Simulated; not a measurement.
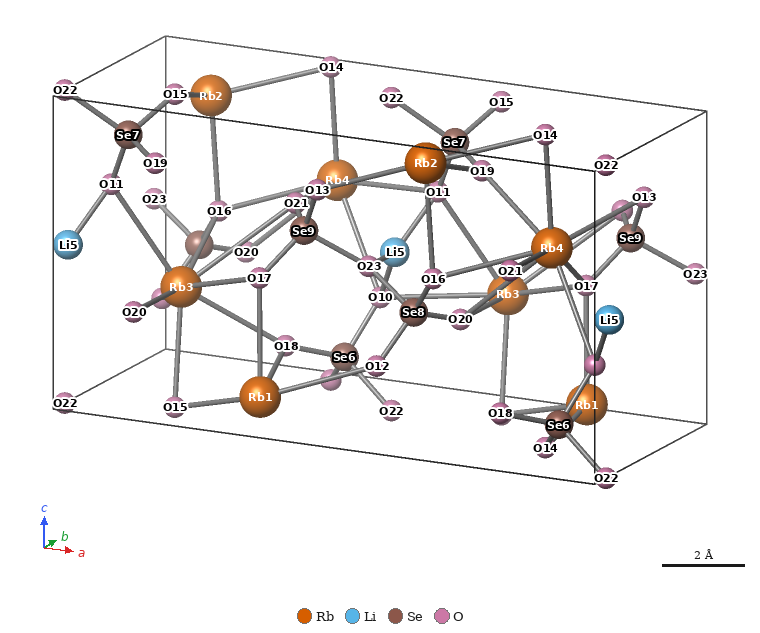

**Figure 1.** The input geometry (ball-and-stick view of the cell 2 times as large as that of the calculation, set on its symmetry axes, seen slightly off an axis; atoms are numbered from 1 in the order of the input).

# Field-gradient calculation, with input and output: Rb$_{4}$LiSe$_{4}$O$_{14}$ (part 1 of 2)

The run: field-gradient calculation of Rb$_{4}$LiSe$_{4}$O$_{14}$ (C2, 23 atoms in the cell). Method and program: DFT, r2SCAN, plane-wave PAW, default files, scalar-relativistic, no spin polarisation.

The structure derives from a Materials Project entry. It belongs to a series of runs on one base structure; here: functional r2SCAN. Figures and captions count atoms from 1; the log counts them from 0 in places.

### Input file
```yaml
crystal:
  lattice:
    - [7.0617842355, -4.174646, 0.0]
    - [7.0617842355, 4.174646, 0.0]
    - [-0.5498809944, 0.0, 7.8093359366]
  atoms:
    - { symbol: Rb, position: [0.17851, 0.515951, 0.089783] }
    - { symbol: Rb, position: [0.484049, 0.82149, 0.910217] }
    - { symbol: Rb, position: [0.777324, 0.537758, 0.3553] }
    - { symbol: Rb, position: [0.462242, 0.222676, 0.6447] }
    - { symbol: Li, position: [0.868766, 0.131234, 0.5] }
    - { symbol: Se, position: [0.722362, 0.073561, 0.132653] }
    - { symbol: Se, position: [0.926439, 0.277638, 0.867347] }
    - { symbol: Se, position: [0.28994, 0.912896, 0.393533] }
    - { symbol: Se, position: [0.087104, 0.71006, 0.606467] }
    - { symbol: O, position: [0.688328, 0.205105, 0.318358] }
    - { symbol: O, position: [0.794895, 0.311672, 0.681642] }
    - { symbol: O, position: [0.350433, 0.759229, 0.231647] }
    - { symbol: O, position: [0.240771, 0.649567, 0.768353] }
    - { symbol: O, position: [0.520614, 0.164142, 0.017616] }
    - { symbol: O, position: [0.835858, 0.479386, 0.982384] }
    - { symbol: O, position: [0.461672, 0.859327, 0.5377] }
    - { symbol: O, position: [0.140673, 0.538328, 0.4623] }
    - { symbol: O, position: [0.78564, 0.851618, 0.17712] }
    - { symbol: O, position: [0.148382, 0.21436, 0.82288] }
    - { symbol: O, position: [0.170185, 0.134337, 0.350459] }
    - { symbol: O, position: [0.865663, 0.829815, 0.649541] }
    - { symbol: O, position: [0.898406, 0.101594, 0.0] }
    - { symbol: O, position: [0.101744, 0.898256, 0.5] }
kpoints:
  mp_grid: { grid: [5, 5, 5] }
scf:
  occupations: { method: fermi_dirac, width: 0.05 }
hamiltonian:
  xc: r2scan
  pseudopotentials: { kind: paw }
output:
  forces: true
  stress: true
  populations: true
  efg:
    quadrupole_moments_barn: { Rb: 0.1335, Li: -0.0401, O: -0.02558 }
    contact_densities: true
```

Launch command:
```bash
dft run input.yaml --threads 2 --pin off --max-ram 5120MiB --backend cpu --events-out ev --progress --plain --runs-dir out
```

### Output
```
Rb: output.efg is read without spin–orbit coupling, which moves field gradients at and beside such atoms by some per cent and up to a factor of two; PAW files take it under magnetization.noncollinear and magnetization.spin_orbit
Engine: dft, aarch64-unknown-linux-gnu
Pseudopotentials: kind: paw
Pseudopotential: Rb, paw, valence charge 9, recommended cutoff 500 eV (meta_gga), Rb.paw
Pseudopotential: Li, paw, valence charge 3, recommended cutoff 500 eV (meta_gga), Li.paw
Pseudopotential: Se, paw, valence charge 16, recommended cutoff 500 eV (meta_gga), Se.paw
Pseudopotential: O, paw, valence charge 6, recommended cutoff 500 eV (meta_gga), O.paw
Functional definition: r2SCAN
  parameter k0 = 0.174
  parameter k1 = 0.065
  parameter a1 = 4.9479
  exchange = r2scan_x(k0 = k0, k1 = k1, a1 = a1)
  correlation = r2scan_c
Crystal: 23 atoms, lattice volume = 460.445 Å³
Basis set: ecut = 500 eV, 11631 PW (Γ), exchange–correlation on 240×240×240 points (64 copies of the dense FFT grid, shifted against one another)
Bands: 117, of which v1, the nominal top of the filled ones, is band 94 counted from 1 (93 counted from 0)
Symmetry: 2 space group operations
Space group: C2 (ITA 5), of the structure as read, at distance tolerance 7.7e-5 Å
k-points: 39 of 125 (time reversal used)
Non-local potential: Rb, projectors of the file, l = 0: 3, l = 1: 2, l = 2: 2
Non-local potential: Li, projectors of the file, l = 0: 3, l = 1: 2, l = 2: 1
Non-local potential: Se, projectors of the file, l = 0: 2, l = 1: 2, l = 2: 3, l = 3: 1
Non-local potential: O, projectors of the file, l = 0: 2, l = 1: 2, l = 2: 1
PAW form: soft (Blöchl's): semilocal exchange-correlation on the pseudo side does not see the compensation charge
PAW frozen core: Rb, regenerated for the run's functional (the file was generated under x = pbe(κ = 0.804, μ = 0.2195149727645171), c = pbe(β = 0.06672455060314922))
PAW frozen core: Se, regenerated for the run's functional (the file was generated under x = pbe(κ = 0.804, μ = 0.2195149727645171), c = pbe(β = 0.06672455060314922))
PAW frozen core: O, regenerated for the run's functional (the file was generated under x = pbe(κ = 0.804, μ = 0.2195149727645171), c = pbe(β = 0.06672455060314922))
PAW one-centre angular grid: Rb, 302 points (default); XC on 160 Gauss nodes
PAW one-centre angular grid: Li, 302 points (default); XC on 327 of its mesh's 2665 points in the sphere
PAW one-centre angular grid: Se, 590 points (default); XC on 160 Gauss nodes
PAW one-centre angular grid: O, 302 points (default); XC on 160 Gauss nodes
Initial density: superposition of atomic densities (neutral atoms: chi_scale 0, normalization atom), corrected by the library's trained network
Initial wavefunctions: pseudopotential atomic-orbital guess
Functional: x = r2scan, c = r2scan; τ floored in thin density (d = 2e-4 eV/Å³)
SCF iter   1: F=—  HF=-43180.940277 eV  |F-HF|=—  |Δ(HF+E_count)|=         —  Δρ=8.05e-3  dr2=4.14e-1  dr2_τ=1.03e0  ethr=1.77e-3  ⟨swp⟩=6.1  Hψ=19976  notcnv=0  defer=126
preconditioner: auto → LDOS  [metal: Δε(μ)=0.008 eV  Ē_g=13.980 eV  σ=0.050 eV  W_gap=0.04  n_scr=96 (ndim 8)  ℏωp=19.7 eV  f_vac=0.224  D(μ)=7.91/eV (n_scr^D=40)  β→1.0]
SCF iter   2: F=—  HF=-43181.237905 eV  |F-HF|=—  |Δ(HF+E_count)|=   2.98e-1  Δρ=1.02e-2  dr2=7.30e-1  dr2_τ=3.73e-2  ethr=2.22e-4  ⟨swp⟩=3.0  Hψ=8346  notcnv=0  defer=702
SCF iter   3: F=—  HF=-43181.064625 eV  |F-HF|=—  |Δ(HF+E_count)|=   1.73e-1  Δρ=3.15e-3  dr2=3.70e-2  dr2_τ=6.67e-3  ethr=2.22e-4  ⟨swp⟩=3.0  Hψ=8149  notcnv=0  defer=702
SCF iter   4: F=—  HF=-43181.061244 eV  |F-HF|=—  |Δ(HF+E_count)|=   3.38e-3  Δρ=1.91e-3  dr2=1.48e-2  dr2_τ=1.15e-3  ethr=1.98e-5  ⟨swp⟩=2.0  Hψ=6747  notcnv=0  defer=702
SCF iter   5: F=—  HF=-43181.059968 eV  |F-HF|=—  |Δ(HF+E_count)|=   1.28e-3  Δρ=1.22e-3  dr2=5.99e-3  dr2_τ=3.28e-4  ethr=7.92e-6  ⟨swp⟩=2.0  Hψ=6591  notcnv=0  defer=702
SCF iter   6: F=—  HF=-43181.059492 eV  |F-HF|=—  |Δ(HF+E_count)|=   4.77e-4  Δρ=8.64e-4  dr2=3.14e-3  dr2_τ=1.20e-4  ethr=3.20e-6  ⟨swp⟩=2.0  Hψ=5473  notcnv=0  defer=702
SCF iter   7: F=—  HF=-43181.059460 eV  |F-HF|=—  |Δ(HF+E_count)|=   3.17e-5  Δρ=6.89e-4  dr2=2.10e-3  dr2_τ=9.84e-5  ethr=1.68e-6  ⟨swp⟩=1.4  Hψ=5248  notcnv=0  defer=702
SCF iter   8: F=—  HF=-43181.059263 eV  |F-HF|=—  |Δ(HF+E_count)|=   1.97e-4  Δρ=4.96e-4  dr2=1.05e-3  dr2_τ=4.38e-5  ethr=1.12e-6  ⟨swp⟩=2.0  Hψ=5113  notcnv=0  defer=702
SCF iter   9: F=—  HF=-43181.059111 eV  |F-HF|=—  |Δ(HF+E_count)|=   1.52e-4  Δρ=2.71e-4  dr2=3.06e-4  dr2_τ=1.06e-5  ethr=5.64e-7  ⟨swp⟩=2.0  Hψ=4882  notcnv=0  defer=702
SCF iter  10: F=—  HF=-43181.059096 eV  |F-HF|=—  |Δ(HF+E_count)|=   1.55e-5  Δρ=1.44e-4  dr2=9.52e-5  dr2_τ=4.70e-6  ethr=1.64e-7  ⟨swp⟩=2.0  Hψ=5304  notcnv=0  defer=702
SCF iter  11: F=—  HF=-43181.059328 eV  |F-HF|=—  |Δ(HF+E_count)|=   2.33e-4  Δρ=1.40e-4  dr2=9.37e-5  dr2_τ=6.01e-6  ethr=5.09e-8  ⟨swp⟩=2.0  Hψ=6436  notcnv=0  defer=702
SCF iter  12: F=—  HF=-43181.059317 eV  |F-HF|=—  |Δ(HF+E_count)|=   1.15e-5  Δρ=9.06e-5  dr2=3.51e-5  dr2_τ=1.12e-6  ethr=5.01e-8  ⟨swp⟩=2.0  Hψ=5067  notcnv=0  defer=702
SCF iter  13: F=—  HF=-43181.059315 eV  |F-HF|=—  |Δ(HF+E_count)|=   2.14e-6  Δρ=7.13e-5  dr2=2.10e-5  dr2_τ=8.45e-7  ethr=1.88e-8  ⟨swp⟩=2.0  Hψ=4591  notcnv=0  defer=702
SCF iter  14: F=—  HF=-43181.059312 eV  |F-HF|=—  |Δ(HF+E_count)|=   2.21e-6  Δρ=5.26e-5  dr2=1.20e-5  dr2_τ=7.36e-7  ethr=1.12e-8  ⟨swp⟩=2.0  Hψ=5985  notcnv=0  defer=702
SCF iter  15: F=—  HF=-43181.059310 eV  |F-HF|=—  |Δ(HF+E_count)|=   2.14e-6  Δρ=2.74e-5  dr2=2.78e-6  dr2_τ=1.69e-7  ethr=6.43e-9  ⟨swp⟩=2.0  Hψ=6087  notcnv=0  defer=702
SCF iter  16: F=—  HF=-43181.059310 eV  |F-HF|=—  |Δ(HF+E_count)|=   1.52e-7  Δρ=1.71e-5  dr2=1.14e-6  dr2_τ=1.03e-7  ethr=1.49e-9  ⟨swp⟩=2.0  Hψ=5399  notcnv=0  defer=702
SCF iter  17: F=—  HF=-43181.059310 eV  |F-HF|=—  |Δ(HF+E_count)|=   1.06e-9  Δρ=1.06e-5  dr2=4.32e-7  dr2_τ=2.96e-8  ethr=6.12e-10  ⟨swp⟩=2.0  Hψ=5837  notcnv=0  defer=702
SCF iter  18: F=—  HF=-43181.059311 eV  |F-HF|=—  |Δ(HF+E_count)|=   5.30e-8  Δρ=7.30e-6  dr2=2.30e-7  dr2_τ=8.05e-9  ethr=2.31e-10  ⟨swp⟩=2.0  Hψ=4738  notcnv=0  defer=702
SCF iter  19: F=—  HF=-43181.059311 eV  |F-HF|=—  |Δ(HF+E_count)|=   2.17e-8  Δρ=5.56e-6  dr2=1.45e-7  dr2_τ=6.63e-9  ethr=1.23e-10  ⟨swp⟩=2.0  Hψ=5508  notcnv=0  defer=702
SCF iter  20: F=-43181.059310 eV  HF=-43181.059311 eV  |F-HF|=7.27e-8  |Δ(HF+E_count)|=   1.25e-8  Δρ=4.29e-6  dr2=8.74e-8  dr2_τ=4.73e-9  ethr=5.35e-11  ⟨swp⟩=11.9  Hψ=23329  notcnv=0
SCF 1 converged in 20 iterations: F = -43181.059310 eV  dr2 = 8.74e-8
  greatest PAW one-centre occupation: 1.000 electrons in one spin orbital (limit 2), on the Se atom at site 7 (counted from 0), in its partial waves of l = 2
```

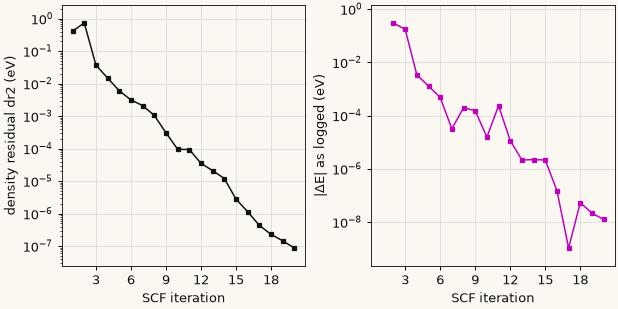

**Figure 2.** Convergence of the self-consistent field: density residual dr2 and size of the energy change against the SCF iteration. The residual falls almost steadily, with no more than small rises.

```
SCF converged after 20 iterations
Free energy (F): -43181.059310 eV
Harris-Foulkes:  -43181.059311 eV  (|F-HF|=7.27e-8)
Internal energy: -43181.002807 eV  (E = F + TS)
E sigma→0 (E₀):  -43181.031059 eV
Entropy (-TS):   -0.056504 eV (-2.457 meV/atom)
Fermi energy:    4.007730 eV
--- Per-component energies (eV) ---
  E_band       = -2998.552933
  E_kinetic    = 3703.648000
  E_local      = -24139.808825  (includes V_loc(G=0)·N_el)
  E_nonlocal   = -1016.919355
  E_hartree    = 10358.620251
  E_xc         = -1914.124513
  E_vxc        = -2515.249063  (∫ρ·V_xc dr)
  E_paw        = -20529.268136  (= ΣΔE_a)
  E_vpaw       = 92.486995  (= ΣTr[D̂ρ^β])
  E_aug_tail   = 0.013140  (compensation charges beyond the density's cutoff)
  E_vtau       = 160.034399  (kinetic-family band-sum trace: ∫τ·v_τ [+ j·A + Jᵃ·Aᵃ] dr)
  E_ewald      = -9635.069404
  E_core_change = -8.093963  (= ΣΔE_core)
  E_smearing   = -0.056504  (= −TS)
  E_closure    = -0.000000  (closes the sum)
  Σ components = -43181.059310   (vs F -43181.059310, Δ=0.00e0)
--- Forces (eV/Å), atoms counted from 1 ---
  atom   1  Rb    -0.02565151     0.03020556    -0.01532658
  atom   2  Rb     0.02565151     0.03020556     0.01532658
  atom   3  Rb     0.02295634    -0.00688908    -0.00325019
  atom   4  Rb    -0.02295634    -0.00688908     0.00325019
  atom   5  Li     0.00000000     0.01358196     0.00000000
  atom   6  Se    -0.54849181     0.25763015     0.28122257
  atom   7  Se     0.54849181     0.25763015    -0.28122257
  atom   8  Se     0.18375904    -0.08013802    -0.05552097
  atom   9  Se    -0.18375904    -0.08013802     0.05552097
  atom  10  O     -0.23156545    -0.41972488    -0.64550817
  atom  11  O      0.23156545    -0.41972488     0.64550817
  atom  12  O      0.40236789     0.61195493     0.88935049
  atom  13  O     -0.40236789     0.61195493    -0.88935049
  atom  14  O      0.43906575    -0.71508345     0.49058348
  atom  15  O     -0.43906575    -0.71508345    -0.49058348
  atom  16  O     -0.52408143     0.64745563    -0.76131464
  atom  17  O      0.52408143     0.64745563     0.76131464
  atom  18  O      0.62829869     0.66568057    -0.20993731
  atom  19  O     -0.62829869     0.66568057     0.20993731
  atom  20  O     -0.51284427    -0.98446742     0.23980801
  atom  21  O      0.51284427    -0.98446742    -0.23980801
  atom  22  O      0.00000000     0.27291933    -0.00000000
  atom  23  O      0.00000000    -0.29971937    -0.00000000
  max |Σ_I F_I| component: 2.99e-5 eV/Å
--- Stress (GPa, compression-positive) ---
       -3.338093       0.000000      -0.750159
        0.000000      -4.442994       0.000000
       -0.750153       0.000000      -3.925916
  P = ⅓ Tr σ = -3.9023 GPa (-39.023 kbar)
```

The run behind this (23 atoms in its input) took 16 min (wall time) on 2 threads of Arm Neoverse N1, with a peak memory of 2.9 GiB. The host was shared with other jobs. The program was a development build.
